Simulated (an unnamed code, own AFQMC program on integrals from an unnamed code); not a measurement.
# Si2H2 (singlet): quantum Monte Carlo beside coupled cluster at distance Si1–Si2 = 2.428 Å, cc-pVDZ

Aim: compute Si2H2 (singlet) with auxiliary-field quantum Monte Carlo on the same integrals as coupled cluster, and set the energies side by side.

Computed with the unnamed code, Gaussian basis, and an in-house AFQMC program on its integrals; all values are calculated. Level: cc-pVDZ, frozen cores.

To be run: PBE (unrestricted); r2SCAN (unrestricted); PBE0 (unrestricted); B3LYP (unrestricted); wB97M-V (unrestricted); B2PLYP (unrestricted); CCSD(T) on RHF; CCSDT(Q) on RHF; Phaseless AFQMC, CISD trial on RHF; Phaseless AFQMC, single-determinant trial on RHF; Free-projection AFQMC, CISD trial on RHF; UHF; CCSD(T) on UHF; CCSDT(Q) on UHF; Phaseless AFQMC, CISD trial on UHF; Phaseless AFQMC, single-determinant trial on UHF; Free-projection AFQMC, CISD trial on UHF.

3 further runs of the same task are left out: 3 that didn't finish.

## 1. What is computed

The geometry derives from a PBE0/def2-TZVP stationary point (not a proven minimum). One bond is set to the value named and the two fragments are kept rigid.

4 atoms, charge 0, spin multiplicity 1.

Atoms are counted from 1 here; the program's logs count them from 0.

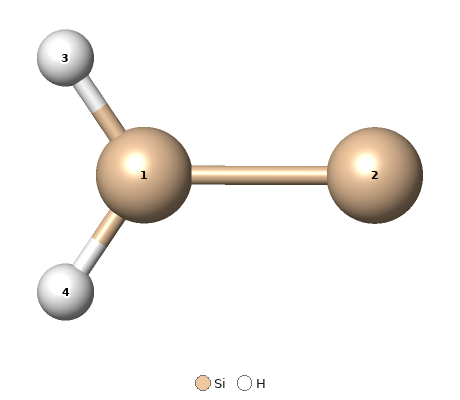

The structure; silicon light orange, hydrogen white; atoms are numbered from 1 in the order of the file.

As a file:

```xyz
4
H2Si2
Si    0.00000    0.00000    1.14325
Si    0.00000    0.00000   -1.28475
H     0.00000    1.23605    1.97125
H     0.00000   -1.23605    1.97125
```

## 2. PBE (unrestricted)

File in.yaml:

```yaml
crystal:
  periodic: [false, false, false]
  atoms:
    - {symbol: Si, position_ang: [0.000000, 0.000000, 1.143255]}
    - {symbol: Si, position_ang: [0.000000, 0.000000, -1.284745]}
    - {symbol: H, position_ang: [0.000000, 1.236053, 1.971247]}
    - {symbol: H, position_ang: [0.000000, -1.236053, 1.971247]}
basis:
  gaussian: {orbitals: cc-pVDZ}
magnetization: {spin_polarized: true, initial_magnetization: 0}
hamiltonian: {xc: {name: PBE}}
output: {orbitals: {seedname: orbitals}}
```

The run is started by

```console
$ dft run in.yaml --threads 1 --pin off --events-out ev --progress --plain --max-ram 1382MiB
```

The log of the run:

```text
Functional definition: PBE
  name "PBE"
  cite "Perdew, Burke & Ernzerhof, Phys. Rev. Lett. 77, 3865 (1996) doi:10.1103/PhysRevLett.77.3865"
  parent pbe
  parameter kappa = 0.804
  parameter beta = 0.06672455060314922
  exchange = pbe_x(kappa = kappa, mu = beta*pi^2/3)
  correlation = pbe_c(beta = beta)
454 factors; integrals over basis functions are off by at most 1.3e-3 eV
mean field evaluation 1: about -15774.3640 eV, gradient 1.3e1 eV
mean field evaluation 2: about -15741.2783 eV, gradient 5.8e1 eV
mean field evaluation 4: about -15776.2114 eV, gradient 2.7e0 eV
mean field evaluation 8: about -15776.2766 eV, gradient 2.0e-1 eV
mean field evaluation 16: about -15776.3029 eV, gradient 5.5e-1 eV
mean field evaluation 32: about -15776.2771 eV, gradient 1.6e-3 eV
mean field evaluation 64: about -15776.0767 eV, gradient 4.5e-1 eV
mean field evaluation 96: about -15773.5725 eV, gradient 5.3e0 eV
mean field -15776.32293121 eV, -579.7691741462 hartree, gradient 6.8e-6 eV, S^2 0.404381; 20 other end points of the search recorded, 0 dependent functions left out
reference -15776.32296077 eV, -579.7691752326 hartree; 15, 15 occupied and 31, 31 virtual orbitals, 454 factors
Total energy: -15776.32296077 eV, -579.7691752326 hartree
```

Wall time 5.5 s (1 thread of Intel Xeon Platinum 8488C (Sapphire Rapids), shared host).

From the report: ⟨S²⟩ of the determinant 0.404 (pure singlet: 0.00).

## 3. r2SCAN (unrestricted)

Edit in.yaml of step 2 so:

```diff
@@ -10,3 +10,2 @@
 magnetization: {spin_polarized: true, initial_magnetization: 0}
-hamiltonian: {xc: {name: PBE}}
-output: {orbitals: {seedname: orbitals}}
+hamiltonian: {xc: {name: r2SCAN}}
```

The command is unchanged.

The log of the run, shortened:

```text
Functional definition: r2SCAN
  name "r2SCAN"
  cite "Furness, Kaplan, Ning, Perdew & Sun, J. Phys. Chem. Lett. 11, 8208 (2020) doi:10.1021/acs.jpclett.0c02405"
  cite "Furness, Kaplan, Ning, Perdew & Sun, J. Phys. Chem. Lett. 11, 9248 (2020) doi:10.1021/acs.jpclett.0c03077"
  parent r2scan
[...]
454 factors; integrals over basis functions are off by at most 1.3e-3 eV
[...]
mean field -15782.83712509 eV, -580.0085663557 hartree, gradient 8.4e-6 eV, S^2 0.563669; 15 other end points of the search recorded, 0 dependent functions left out
reference -15782.83713473 eV, -580.0085667101 hartree; 15, 15 occupied and 31, 31 virtual orbitals, 454 factors
Total energy: -15782.83713473 eV, -580.0085667101 hartree
```

Run time: 13 s. Hardware: 1 thread of Intel Xeon Platinum 8488C (Sapphire Rapids), shared host.

From the report: ⟨S²⟩ of the determinant 0.564 (pure singlet: 0.00). The determinant is far from a pure spin state, so its energy mixes those of several spin states (harmless only where they are near-degenerate, as at dissociation).

## 4. PBE0 (unrestricted)

Edit in.yaml of step 3 so:

```diff
@@ -10,2 +10,3 @@
 magnetization: {spin_polarized: true, initial_magnetization: 0}
-hamiltonian: {xc: {name: r2SCAN}}
+hamiltonian: {xc: {name: PBE0}}
+output: {orbitals: {seedname: orbitals}}
```

Same command.

The log of the run, shortened:

```text
Functional definition: PBE0
  name "PBE0"
  cite "Adamo & Barone, J. Chem. Phys. 110, 6158 (1999) doi:10.1063/1.478522"
  cite "Perdew, Burke & Ernzerhof, Phys. Rev. Lett. 77, 3865 (1996) doi:10.1103/PhysRevLett.77.3865"
  parent pbe
[...]
454 factors; integrals over basis functions are off by at most 1.3e-3 eV
[...]
mean field -15777.68623054 eV, -579.8192744727 hartree, gradient 5.0e-6 eV, S^2 0.443521; 9 other end points of the search recorded, 0 dependent functions left out
reference -15777.68625273 eV, -579.8192752879 hartree; 15, 15 occupied and 31, 31 virtual orbitals, 454 factors
Total energy: -15777.68625273 eV, -579.8192752879 hartree
```

Run time: 4.7 s. Hardware: 1 thread of Intel Xeon Platinum 8488C (Sapphire Rapids), shared host.

From the report: ⟨S²⟩ of the determinant 0.444 (pure singlet: 0.00).

## 5. B3LYP (unrestricted)

Edit in.yaml of step 4 so:

```diff
@@ -10,3 +10,2 @@
 magnetization: {spin_polarized: true, initial_magnetization: 0}
-hamiltonian: {xc: {name: PBE0}}
-output: {orbitals: {seedname: orbitals}}
+hamiltonian: {xc: {name: B3LYP}}
```

The command is unchanged.

The log of the run, shortened:

```text
Functional definition: B3LYP
  name "B3LYP"
  cite "Stephens, Devlin, Chabalowski & Frisch, J. Phys. Chem. 98, 11623 (1994) doi:10.1021/j100096a001"
  cite "Becke, Phys. Rev. A 38, 3098 (1988) doi:10.1103/PhysRevA.38.3098"
  cite "Lee, Yang & Parr, Phys. Rev. B 37, 785 (1988) doi:10.1103/PhysRevB.37.785"
  cite "Vosko, Wilk & Nusair, Can. J. Phys. 58, 1200 (1980) doi:10.1139/p80-159"
[...]
454 factors; integrals over basis functions are off by at most 1.3e-3 eV
[...]
mean field -15785.52763775 eV, -580.1074408724 hartree, gradient 5.1e-6 eV, S^2 0.348817; 9 other end points of the search recorded, 0 dependent functions left out
reference -15785.52784423 eV, -580.1074484604 hartree; 15, 15 occupied and 31, 31 virtual orbitals, 454 factors
Total energy: -15785.52784423 eV, -580.1074484604 hartree
```

It took 4.3 s on 1 thread of Intel Xeon Platinum 8488C (Sapphire Rapids), shared host.

From the report: ⟨S²⟩ of the determinant 0.349 (pure singlet: 0.00).

## 6. wB97M-V (unrestricted)

Edit in.yaml of step 5 so:

```diff
@@ -10,2 +10,3 @@
 magnetization: {spin_polarized: true, initial_magnetization: 0}
-hamiltonian: {xc: {name: B3LYP}}
+hamiltonian: {xc: {name: wB97M-V}}
+output: {orbitals: {seedname: orbitals}}
```

The command is unchanged.

The log of the run, shortened:

```text
Functional definition: wB97M-V
  name "wB97M-V"
  cite "Mardirossian & Head-Gordon, J. Chem. Phys. 144, 214110 (2016) doi:10.1063/1.4952647"
  cite "Becke, J. Chem. Phys. 107, 8554 (1997) doi:10.1063/1.475007"
  cite "Vydrov & Van Voorhis, J. Chem. Phys. 133, 244103 (2010) doi:10.1063/1.3521275"
  # Of w^i u^j: cxij and so on, Table III.
[...]
  gx(w, u) = 1 - cx + cx01*u + cx10*w
  gss(w, u) = css00 + css04*u^4 + css10*w + css20*w^2 + css43*w^4*u^3
  gos(w, u) = cos00 + cos10*w + (cos20 + cos21*u)*w^2 + (cos60 + cos61*u)*w^6
[...]
      + integral(e_c_pw_mod_opposite_spin*gos(b97_w_opposite, b97_u_opposite)) + vv10(b, c)
454 factors; integrals over basis functions are off by at most 1.3e-3 eV
166 factors; integrals over basis functions are off by at most 1.1e-5 eV
[...]
mean field -15783.03576182 eV, -580.0158661211 hartree, gradient 3.4e-6 eV, S^2 0.000000; 3 other end points of the search recorded, 0 dependent functions left out
reference -15783.03579632 eV, -580.0158673888 hartree; 15, 15 occupied and 31, 31 virtual orbitals, 454 factors
Total energy: -15783.03579632 eV, -580.0158673888 hartree
```

It took 6.5 s on 1 thread of Intel Xeon Platinum 8488C (Sapphire Rapids), shared host.

From the report: ⟨S²⟩ of the determinant 0.000 (pure singlet: 0.00).

## 7. B2PLYP (unrestricted)

Edit in.yaml of step 6 so:

```diff
@@ -10,3 +10,3 @@
 magnetization: {spin_polarized: true, initial_magnetization: 0}
-hamiltonian: {xc: {name: wB97M-V}}
-output: {orbitals: {seedname: orbitals}}
+hamiltonian: {xc: {name: B2PLYP}}
+correlation: {electrons: outside_noble_gas}
```

The command is unchanged.

The log of the run, shortened:

```text
Functional definition: B2PLYP
  name "B2PLYP"
  cite "Grimme, J. Chem. Phys. 124, 034108 (2006) doi:10.1063/1.2148954"
  cite "Becke, Phys. Rev. A 38, 3098 (1988) doi:10.1103/PhysRevA.38.3098"
  cite "Lee, Yang & Parr, Phys. Rev. B 37, 785 (1988) doi:10.1103/PhysRevB.37.785"
[...]
454 factors; integrals over basis functions are off by at most 1.3e-3 eV
[...]
mean field -15775.81677416 eV, -579.7505732176 hartree, gradient 2.1e-6 eV, S^2 0.677547; 12 other end points of the search recorded, 0 dependent functions left out
10 core orbitals not correlated: weight in the atoms' cores, before any rotation towards them, 1.000 or more for the frozen orbitals, at most 0.000 for the correlated occupied ones
reference -15775.81690551 eV, -579.7505780449 hartree; 5, 5 occupied and 31, 31 virtual orbitals, 454 factors
second order -5.60899558 eV of doubles, -0.00000000 eV of singles
Total energy: -15777.33133432 eV, -579.8062322770 hartree
```

Wall time 6.5 s (1 thread of Intel Xeon Platinum 8488C (Sapphire Rapids), shared host).

From the report: ⟨S²⟩ of the determinant 0.678 (pure singlet: 0.00). The determinant is far from a pure spin state, so its energy mixes those of several spin states (harmless only where they are near-degenerate, as at dissociation).

## 8. CCSD(T) on RHF

Edit in.yaml of step 7 so:

```diff
@@ -9,4 +9,3 @@
   gaussian: {orbitals: cc-pVDZ}
-magnetization: {spin_polarized: true, initial_magnetization: 0}
-hamiltonian: {xc: {name: B2PLYP}}
-correlation: {electrons: outside_noble_gas}
+magnetization: {spin_polarized: false}
+correlation: {method: ccsd_t, electrons: outside_noble_gas, hamiltonian_folder: ham}
```

The command is unchanged.

The log of the run, shortened:

```text
Functional definition: HF
  name "HF"
  cite "Fock, Z. Phys. 61, 126 (1930) doi:10.1007/BF01340294"
  parent pbe
[...]
454 factors; integrals over basis functions are off by at most 1.3e-3 eV
[...]
mean field -15752.83284948 eV, -578.9059295648 hartree, gradient 2.4e-6 eV, S^2 0.000000; 1 other end points of the search recorded, 0 dependent functions left out; unrestricted orbitals would lower it
determinant -15752.83284948 eV, -578.9059295648 hartree, with singles and doubles -15758.74718809 eV, -579.1232774997 hartree
determinant -15750.80103219 eV, -578.8312616567 hartree, with singles and doubles -15756.24334121 eV, -579.0312628240 hartree
10 core orbitals not correlated: weight in the atoms' cores, before any rotation towards them, 1.000 or more for the frozen orbitals, at most 0.000 for the correlated occupied ones
reference -15752.83284948 eV, -578.9059295648 hartree; 5, 5 occupied and 31, 31 virtual orbitals, 454 factors
second order -4.79693887 eV of doubles, -0.00000000 eV of singles
cycle   1  -5.91418286 eV  change    1.6e-4 eV  update   7.2e-4
[...]
cycle   7  -5.91401016 eV  change    2.6e-6 eV  update   2.6e-6
perturbative correction -0.28655029 eV, -0.0105305289 hartree
Total energy: -15759.03340993 eV, -579.1337959585 hartree
```

Wall time 0.63 s (1 thread of Intel Xeon Platinum 8488C (Sapphire Rapids), shared host).

From the report: correlation -6.2006 eV; T1 0.023; largest double amplitude 0.21.

This run also writes the integrals to the folder ham.

## 9. CCSDT(Q) on RHF

Edit in.yaml of step 8 so:

```diff
@@ -10,2 +10,2 @@
 magnetization: {spin_polarized: false}
-correlation: {method: ccsd_t, electrons: outside_noble_gas, hamiltonian_folder: ham}
+correlation: {method: ccsdt_q, electrons: outside_noble_gas}
```

Same command.

The log of the run, shortened:

```text
Functional definition: HF
  name "HF"
  cite "Fock, Z. Phys. 61, 126 (1930) doi:10.1007/BF01340294"
  parent pbe
[...]
865 factors; integrals over basis functions are off by at most 1.9e-7 eV
[...]
mean field -15752.83286827 eV, -578.9059302554 hartree, gradient 2.8e-6 eV, S^2 0.000000; 1 other end points of the search recorded, 0 dependent functions left out; unrestricted orbitals would lower it
determinant -15752.83286827 eV, -578.9059302554 hartree, with singles and doubles -15758.74720710 eV, -579.1232781985 hartree
determinant -15750.80105552 eV, -578.8312625138 hartree, with singles and doubles -15756.24337399 eV, -579.0312640289 hartree
10 core orbitals not correlated: weight in the atoms' cores, before any rotation towards them, 1.000 or more for the frozen orbitals, at most 0.000 for the correlated occupied ones
reference -15752.83286827 eV, -578.9059302554 hartree; 5, 5 occupied and 31, 31 virtual orbitals, 865 factors
second order -4.79699140 eV of doubles, -0.00000000 eV of singles
cycle   1  -5.50197649 eV  change   -7.0e-1 eV  update   1.1e-1
[...]
cycle  17  -6.24297041 eV  change    7.4e-7 eV  update   1.1e-6
perturbative correction -0.02651104 eV, -0.0009742628 hartree
Total energy: -15759.10234973 eV, -579.1363294492 hartree
```

It took 3 s on 1 thread of Intel Xeon Platinum 8488C (Sapphire Rapids), shared host.

From the report: correlation -6.2695 eV; T1 0.024; largest double amplitude 0.25.

## 10. Phaseless AFQMC, CISD trial on RHF

It reads the integrals that the CCSD(T) run on this determinant wrote.

The run is started by

```console
$ afqmc ham --method phaseless --trial cisd --walkers 70 --populations 1 --least-time 40 --time-step 0.005 --steps-per-block 50 --equilibration-blocks 28 --max-blocks 300 --target-error 0.00038 --factor-cut 1e-05 --seed 909 --release-times 0.24,0.51,0.99,1.62,2.4 --release-step 0.03 --release-every 4 --taylor-order 6
```

The log of the run:

```text
orbitals 36  electrons 5 5  factors 264 of 454
reference energy -578.90592956 Eh
CCSD correlation -0.21733510 Eh in 12 cycles, weight of the determinant in the CISD state 0.8184
energy of the start -579.123265 Eh
 block  time / (1/Eh)  mean weight  energy / Eh
     1     0.250  1.0003  -579.119432
     2     0.500  0.9997  -579.120250
     3     0.750  0.9999  -579.120580
     4     1.000  1.0006  -579.122598
     5     1.250  1.0006  -579.124185
     6     1.500  0.9984  -579.127706
     7     1.750  0.9992  -579.128362
     8     2.000  1.0001  -579.130889
     9     2.250  1.0020  -579.132134
    10     2.500  0.9999  -579.127293
    17     4.250  1.0000  -579.131633
    25     6.250  0.9991  -579.135610
    33     8.250  0.9983  -579.133299
    41    10.250  1.0005  -579.133535
    49    12.250  0.9986  -579.139035
    57    14.250  0.9994  -579.135150
    65    16.250  1.0004  -579.130229
    73    18.250  1.0002  -579.132607
    81    20.250  1.0001  -579.131629
    89    22.250  1.0012  -579.134396
    97    24.250  1.0003  -579.127068
   105    26.250  0.9992  -579.130465
   113    28.250  0.9990  -579.148341
   121    30.250  1.0007  -579.131195
   129    32.250  0.9992  -579.137677
   137    34.250  1.0022  -579.127344
   145    36.250  1.0024  -579.128690
   153    38.250  0.9998  -579.127715
   161    40.250  0.9999  -579.134682
   169    42.250  0.9998  -579.134243
   177    44.250  0.9992  -579.132012
   185    46.250  1.0017  -579.132208
   193    48.250  1.0005  -579.127614
   201    50.250  1.0002  -579.132562
   209    52.250  0.9999  -579.131400
   217    54.250  0.9996  -579.146635
   225    56.250  0.9986  -579.131612
   233    58.250  1.0000  -579.128050
   241    60.250  0.9980  -579.132822
   249    62.250  0.9981  -579.134689
   257    64.250  1.0011  -579.133622
   265    66.250  1.0014  -579.138478
   273    68.250  1.0010  -579.136996
   281    70.250  0.9989  -579.134545
   289    72.250  0.9998  -579.131182
   297    74.250  0.9987  -579.131155
   305    76.250  0.9984  -579.129990
   313    78.250  1.0001  -579.130979
   321    80.250  0.9995  -579.133778
blocks merged  error / Eh  count
     1  0.000249  300
     2  0.000312  150
     4  0.000367  75
     8  0.000415  37
    16  0.000457  18
    32  0.000446  9
released: time / (1/Eh)  energy / Eh  error  mean overlap
  0.24  -579.134141  0.000526  0.9963
  0.51  -579.134740  0.000460  0.9935
  0.99  -579.135715  0.000591  0.9881
  1.62  -579.135889  0.000589  0.9968
  2.40  -579.135602  0.000809  1.0252
energy -579.133488 +/- 0.000457 Eh
```

Energy -15759.0250 ± 0.0124 eV. Caveats: constraint bias not in the error.

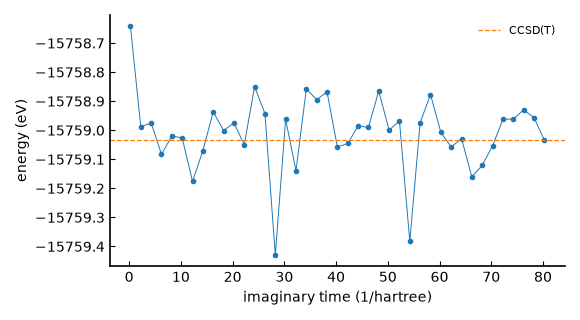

Block energies along the walk.

## 11. Phaseless AFQMC, single-determinant trial on RHF

It reads the integrals that the CCSD(T) run on this determinant wrote.

The run is started by

```console
$ afqmc ham --method phaseless --trial hf --walkers 140 --populations 1 --least-time 40 --time-step 0.005 --steps-per-block 20 --equilibration-blocks 112 --max-blocks 600 --target-error 0.00114 --factor-cut 1e-05 --seed 4476 --taylor-order 6
```

The log of the run:

```text
orbitals 36  electrons 5 5  factors 264 of 454
reference energy -578.90592956 Eh
CCSD correlation -0.21733510 Eh in 12 cycles, weight of the determinant in the CISD state 0.8184
energy of the start -578.905930 Eh
 block  time / (1/Eh)  mean weight  energy / Eh
     1     0.100  1.0003  -578.936144
     2     0.200  1.0015  -578.960662
     3     0.300  1.0003  -578.984935
     4     0.400  1.0015  -579.001241
     5     0.500  1.0011  -579.016739
     6     0.600  1.0012  -579.033920
     7     0.700  1.0010  -579.037184
     8     0.800  0.9994  -579.053000
     9     0.900  1.0003  -579.056188
    10     1.000  1.0014  -579.071095
    18     1.800  0.9992  -579.092416
    35     3.500  1.0012  -579.138023
    52     5.200  0.9997  -579.106671
    69     6.900  1.0016  -579.125241
    86     8.600  1.0012  -579.158377
   103    10.300  0.9998  -579.135112
   120    12.000  1.0005  -579.134010
   137    13.700  0.9999  -579.119457
   154    15.400  0.9996  -579.134743
   171    17.100  1.0003  -579.144186
   188    18.800  0.9993  -579.117116
   205    20.500  1.0002  -579.115106
   222    22.200  1.0005  -579.146985
   239    23.900  1.0008  -579.173461
   256    25.600  1.0006  -579.147543
   273    27.300  0.9979  -579.139508
   290    29.000  1.0005  -579.128253
   307    30.700  1.0015  -579.143011
   324    32.400  1.0006  -579.104121
   341    34.100  1.0008  -579.148198
   358    35.800  0.9991  -579.120283
   375    37.500  1.0025  -579.116295
   392    39.200  1.0011  -579.169462
   409    40.900  0.9994  -579.154139
   426    42.600  1.0021  -579.138206
   443    44.300  1.0002  -579.123358
   460    46.000  0.9999  -579.140914
   477    47.700  1.0006  -579.140252
   494    49.400  0.9999  -579.108546
   511    51.100  0.9989  -579.119643
   528    52.800  0.9981  -579.094715
   545    54.500  1.0004  -579.132204
   562    56.200  0.9999  -579.101322
   579    57.900  1.0011  -579.123303
   596    59.600  1.0004  -579.124103
   613    61.300  1.0009  -579.158242
   630    63.000  1.0003  -579.150427
   647    64.700  0.9996  -579.113553
   664    66.400  1.0013  -579.128906
   681    68.100  0.9994  -579.124927
   698    69.800  1.0017  -579.127457
blocks merged  error / Eh  count
     1  0.000690  600
     2  0.000917  300
     4  0.001239  150
     8  0.001598  75
    16  0.001971  37
    32  0.002002  18
    64  0.002355  9
energy -579.131650 +/- 0.002002 Eh
```

Energy -15758.9750 ± 0.0545 eV. Caveats: constraint bias not in the error; error above the target.

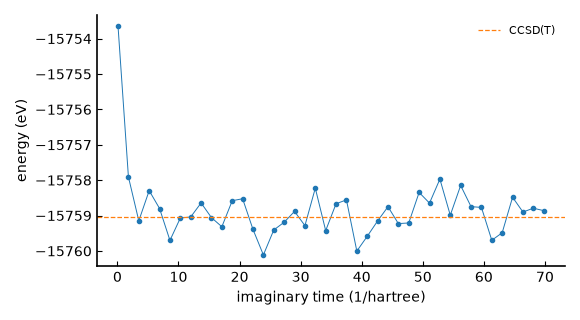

Block energies along the walk.

## 12. Free-projection AFQMC, CISD trial on RHF

It reads the integrals that the CCSD(T) run on this determinant wrote.

The run is started by

```console
$ afqmc ham --method free --trial cisd --walkers 70 --time-step 0.03 --max-blocks 80 --target-error 0.00038 --factor-cut 1e-05 --seed 2764 --times 0,0.21,0.42,0.81,1.2,1.8,2.4,3 --taylor-order 8
```

The log of the run:

```text
orbitals 36  electrons 5 5  factors 264 of 454
reference energy -578.90592956 Eh
CCSD correlation -0.21733510 Eh in 12 cycles, weight of the determinant in the CISD state 0.8184
repeat  energy at the last time / Eh  error
    10  -579.134555  0.001573
    20  -579.135096  0.001198
    30  -579.135320  0.000889
    40  -579.134761  0.000711
    50  -579.135047  0.000626
    60  -579.135214  0.000581
    70  -579.135289  0.000565
    80  -579.135492  0.000550
time / (1/Eh)  energy / Eh  error  mean overlap
  0.00  -579.123394  0.000356  1.2238
  0.21  -579.127229  0.000370  1.2199
  0.42  -579.129277  0.000362  1.2282
  0.81  -579.131833  0.000348  1.2374
  1.20  -579.133216  0.000367  1.2432
  1.80  -579.134296  0.000401  1.2704
  2.40  -579.135051  0.000415  1.2781
  3.00  -579.135492  0.000550  1.3005
energy -579.135492 +/- 0.000550 Eh
```

Energy -15759.0796 ± 0.0150 eV. Caveats: remainder of the start not in the error.

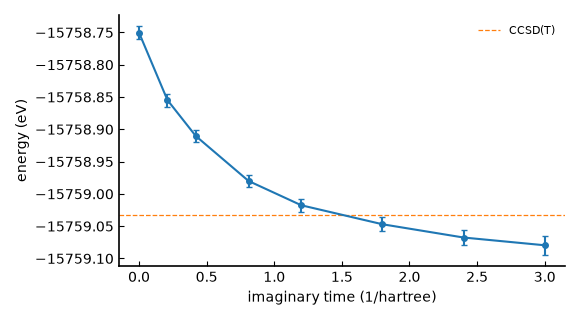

Energy against projection time, with error bars.

(Continued in part 2 of 2.)
